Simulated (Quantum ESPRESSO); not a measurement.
# MnGaGe seen along its three axes

MnGaGe, tetragonal, space group P4/nmm (No. 129), a = 3.893 Å and c = 5.837 Å. This is the relaxed structure, by PBE with D3(BJ) dispersion in Quantum ESPRESSO.

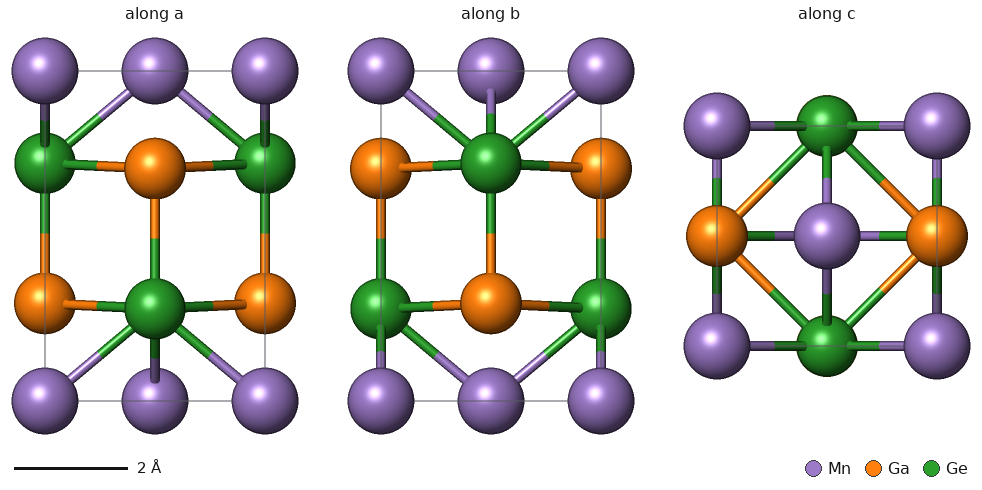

Down c the outline of the cell is a square, 3.89 Å on a side. The other two views show the cell's height c = 5.84 Å.

Atoms that lie behind one another merge in such a view: the 18 balls drawn show at 12 places down a, 12 places down b and 9 places down c.

Whether MnGaGe takes this structure at room conditions isn't tested here.

The run (Quantum ESPRESSO's pw.x, cell relaxation, PBE+D3(BJ), spin-polarised, MnGaGe, 6 atoms, k-mesh 6×6×4, cutoff 612.3 eV) took 15 min on 4 MPI ranks of Arm Neoverse V1, shared host.

[This study's Quantum ESPRESSO runs used version 7.5.]
